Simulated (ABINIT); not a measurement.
Run report: WSi₂, optical-spectrum calculation (part 1 of 2)

WSi₂ (I4/mmm, 3 atoms in the cell), computed with Kohn-Sham DFT of a periodic cell, PBEsol, PseudoDojo NC SR PBEsol v0.4.1 standard, no spin polarisation (ABINIT 10.8.3).

The structure derives from an entry of the Crystallography Open Database.

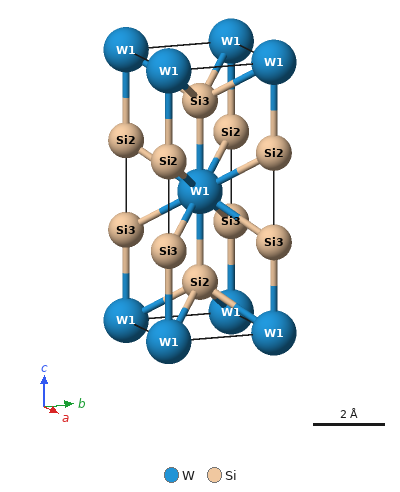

The input geometry (ball-and-stick view of the cell 2 times as large as that of the calculation, set on its symmetry axes, seen slightly off an axis; atoms are numbered from 1 in the order of the input). An atom can appear more than once, as a periodic image.

## Input
```
# Datasets
ndtset 3

# Pseudopotentials
pp_dirpath "./"
pseudos "W.upf, Si.upf"

# Structure
acell 3*1.0 Angstrom
rprim
    -1.6069000000     1.6069000000     3.9149500000
     1.6069000000    -1.6069000000     3.9149500000
     1.6069000000     1.6069000000    -3.9149500000
ntypat 2
znucl 74 14
natom 3
typat 1 2 2
xred
            0.0            0.0            0.0
   0.6653000000   0.6653000000            0.0
   0.3347000000   0.3347000000            0.0

# Plane-wave basis
ecut 31.0

# k points
ngkpt 12 12 12
nshiftk 1
shiftk 0.0 0.0 0.0
istwfk *1

# Exchange and correlation
ixc -116133

# Bands and occupations
occopt 3
tsmear 0.00183747

# SCF cycle
nstep 80

# Output
iomode 3
prteig 0
prtebands 0

# Dataset 1: ground state
nband1 15
tolvrs1 1.0e-12
prtden1 1
prtwf1 0
kptopt1 1

# Dataset 2: empty bands at fixed density
iscf2 -3
getden2 1
nband2 21
nbdbuf2 4
tolwfr2 1.0e-12
nstep2 120
prtden2 0
kptopt2 1

# Dataset 3: wave functions and velocity matrix elements in the full zone
optdriver3 8
wfk_task3 "wfk_optics_fullbz"
getwfk3 2
nband3 17
kptopt3 1
prtevk3 1
inclvkb3 2
```

## File optic.abi
```
&FILES
 ddkfile_1 = 'runo_DS3_1_EVK.nc',
 ddkfile_2 = 'runo_DS3_2_EVK.nc',
 ddkfile_3 = 'runo_DS3_3_EVK.nc',
 wfkfile = 'runo_DS3_WFK.nc'
/
&PARAMETERS
 broadening = 0.007350,
 domega = 0.002,
 maxomega = 0.8,
 scissor = 0.000000,
 tolerance = 0.002
/
&COMPUTATIONS
 num_lin_comp = 2,
 lin_comp = 11,33,
 num_nonlin_comp = 0
/
```

Hardware: 1 thread of Arm Neoverse V1, 112 GiB of memory available, shared host.

Run as:
```bash
abinit run.abi > log 2>&1
optic optic.abi > optic.log 2>&1
```

## What the program printed
```
.Version 10.8.3 of ABINIT
 DATASET    1 : space group I4/m m m (#139); Bravais tI (body-center tetrag.)
================================================================================
 Values of the parameters that define the memory need for DATASET  1.
     intxc =       0    ionmov =       0      iscf =       7    lmnmax =       8
     lnmax =       8     mgfft =      45  mpssoang =       4    mqgrid =    3001
     natom =       3  nloc_mem =       1    nspden =       1   nspinor =       1
    nsppol =       1      nsym =      16    n1xccc =    2501    ntypat =       2
    occopt =       3   xclevel =       2
       mpw =        2277          nfft =       91125          nkpt =         163
================================================================================
================================================================================

 DATASET    2 : space group I4/m m m (#139); Bravais tI (body-center tetrag.)
================================================================================
 Values of the parameters that define the memory need for DATASET  2.
     intxc =       0    ionmov =       0      iscf =      -3    lmnmax =       8
     lnmax =       8     mgfft =      45  mpssoang =       4    mqgrid =    3001
     natom =       3  nloc_mem =       1    nspden =       1   nspinor =       1
    nsppol =       1      nsym =      16    n1xccc =    2501    ntypat =       2
    occopt =       3   xclevel =       2
       mpw =        2277          nfft =       91125          nkpt =         163
================================================================================
================================================================================

 DATASET    3 : space group I4/m m m (#139); Bravais tI (body-center tetrag.)
================================================================================
 Values of the parameters that define the memory need for DATASET  3.
     intxc =       0    ionmov =       0      iscf =       7    lmnmax =       8
     lnmax =       8     mgfft =      45  mpssoang =       4    mqgrid =    3001
     natom =       3  nloc_mem =       1    nspden =       1   nspinor =       1
    nsppol =       1      nsym =      16    n1xccc =    2501    ntypat =       2
    occopt =       3   xclevel =       2
       mpw =        2277          nfft =       91125          nkpt =         163
================================================================================
================================================================================

--------------------------------------------------------------------------------
------------- Echo of variables that govern the present computation ------------
--------------------------------------------------------------------------------
 -outvars: echo values of preprocessed input variables --------
            acell      1.8897261259E+00  1.8897261259E+00  1.8897261259E+00 Bohr
              amu      1.83850000E+02  2.80855000E+01
             ecut      3.10000000E+01 Hartree
           getden1          0
           getden2          1
           getden3          0
           getwfk1          0
           getwfk2          0
           getwfk3          2
             iscf1          7
             iscf2         -3
             iscf3          7
                       outvar_i_n : Printing only first  50 k-points.
              ixc     -116133
           jdtset        1    2    3
                       outvar_i_n : Printing only first  50 k-points.
         kptrlatt       12    0    0      0   12    0      0    0   12
          kptrlen      7.28784219E+01
            natom           3
            nband1         15
            nband2         21
            nband3         17
           nbdbuf1          0
           nbdbuf2          4
           nbdbuf3          0
           ndtset           3
            ngfft          45      45      45
             nkpt         163
            nstep1         80
            nstep2        120
            nstep3         80
             nsym          16
           ntypat           2
                       prtocc : prtvol=0, do not print more k-points.
                       prtocc : prtvol=0, do not print more k-points.
                       prtocc : prtvol=0, do not print more k-points.
           occopt           3
        optdriver1          0
        optdriver2          0
        optdriver3          8
           prtden1          1
           prtden2          0
           prtden3          1
        prtebands           0
           prteig           0
           prtevk1          0
           prtevk2          0
           prtevk3          1
            prtwf1          0
            prtwf2          1
            prtwf3          1
            rprim     -1.6069000000E+00  1.6069000000E+00  3.9149500000E+00
                       1.6069000000E+00 -1.6069000000E+00  3.9149500000E+00
                       1.6069000000E+00  1.6069000000E+00 -3.9149500000E+00
          spgroup         139
           tolvrs1     1.00000000E-12
           tolvrs2     0.00000000E+00
           tolvrs3     0.00000000E+00
           tolwfr1     0.00000000E+00
           tolwfr2     1.00000000E-12
           tolwfr3     0.00000000E+00
           tsmear      1.83747000E-03 Hartree
            typat      1  2  2
         wfk_task1          0
         wfk_task2          0
         wfk_task3          7
                       outvars : Printing only first  50 k-points.
           xangst      0.0000000000E+00  0.0000000000E+00  0.0000000000E+00
                      -3.8735518488E-17 -5.8426343193E-17  5.2092324700E+00
                      -3.4285571006E-17 -1.4594746301E-17  2.6206675300E+00
            xcart      0.0000000000E+00  0.0000000000E+00  0.0000000000E+00
                      -7.3199521287E-17 -1.1040978717E-16  9.8440226945E+00
                      -6.4790339272E-17 -2.7580073386E-17  4.9523438988E+00
             xred      0.0000000000E+00  0.0000000000E+00  0.0000000000E+00
                       6.6530000000E-01  6.6530000000E-01 -3.0232703243E-17
                       3.3470000000E-01  3.3470000000E-01 -1.5209508155E-17
            znucl       74.00000   14.00000

================================================================================

 chkinp: Checking input parameters for consistency, jdtset=   1.

 chkinp: Checking input parameters for consistency, jdtset=   2.

 chkinp: Checking input parameters for consistency, jdtset=   3.

================================================================================
== DATASET  1 ==================================================================

--- !DatasetInfo
iteration_state: {dtset: 1, }
dimensions: {natom: 3, nkpt: 163, mband: 15, nsppol: 1, nspinor: 1, nspden: 1, mpw: 2277, }
cutoff_energies: {ecut:  31.0, pawecutdg:  -1.0, }
electrons: {nelect:   2.20000000E+01, charge:   0.00000000E+00, occopt:   3.00000000E+00, tsmear:   1.83747000E-03, }
meta: {optdriver: 0, ionmov: 0, optcell: 0, iscf: 7, paral_kgb: 0, }
...

 Real(R)+Recip(G) space primitive vectors, cartesian coordinates (Bohr,Bohr^-1):
 R(1)= -3.0366009  3.0366009  7.3981833  G(1)=  0.0000000  0.1646578  0.0675842
 R(2)=  3.0366009 -3.0366009  7.3981833  G(2)=  0.1646578  0.0000000  0.0675842
 R(3)=  3.0366009  3.0366009 -7.3981833  G(3)=  0.1646578  0.1646578  0.0000000
 Unit cell volume ucvol=  2.7287297E+02 bohr^3
 Angles (23,13,12)=  1.38415317E+02  1.38415317E+02  6.02675125E+01 degrees

 getcut: wavevector=  0.0000  0.0000  0.0000  ngfft=  45  45  45
         ecut(hartree)=     31.000   => boxcut(ratio)=   2.05435

--- Pseudopotential description ------------------------------------------------
- pspini: atom type   1  psp file is ./W.upf
  74.00000  14.00000  180301                  znucl, zion, pspdat
12 -116133 3 -1 1396                          pspcod,pspxc,lmax,lloc,mmax
     nproj     2     2     2     2

- pspini: atom type   2  psp file is ./Si.upf
  14.00000   4.00000  180301                  znucl, zion, pspdat
12 -116133 2 -1 1510                          pspcod,pspxc,lmax,lloc,mmax
     nproj     2     2     2     0

   5.99346954E+02                                ecore*ucvol(ha*bohr**3)
--------------------------------------------------------------------------------

================================================================================

--- !BeginCycle
iteration_state: {dtset: 1, }
solver: {iscf: 7, nstep: 80, nline: 4, wfoptalg: 0, }
tolerances: {tolvrs: 1.00E-12, }
...

     iter   Etot(hartree)      deltaE(h)  residm     vres2
 ETOT  1  -84.309023289203    -8.431E+01 7.340E-02 2.808E+01
 ETOT  2  -84.338624042079    -2.960E-02 4.290E-02 4.999E+01
 ETOT  3  -84.343539664310    -4.916E-03 1.034E-02 3.905E-01
 ETOT  4  -84.343579680652    -4.002E-05 8.596E-03 2.035E-03
 ETOT  5  -84.343579977946    -2.973E-07 7.996E-03 1.839E-04
 ETOT  6  -84.343579997631    -1.969E-08 3.033E-03 5.638E-07
 ETOT  7  -84.343579997724    -9.302E-11 2.513E-03 3.115E-08
 ETOT  8  -84.343579997728    -3.780E-12 9.285E-04 2.415E-10
 ETOT  9  -84.343579997727     1.364E-12 1.018E-03 1.254E-12
 ETOT 10  -84.343579997730    -3.055E-12 5.223E-04 8.218E-16

 At SCF step   10       vres2   =  8.22E-16 < tolvrs=  1.00E-12 =>converged.

 Cartesian components of stress tensor (hartree/bohr^3)
  sigma(1 1)=  7.47107111E-05  sigma(3 2)=  0.00000000E+00
  sigma(2 2)=  7.47107111E-05  sigma(3 1)=  0.00000000E+00
  sigma(3 3)=  5.64061955E-05  sigma(2 1)=  0.00000000E+00
```
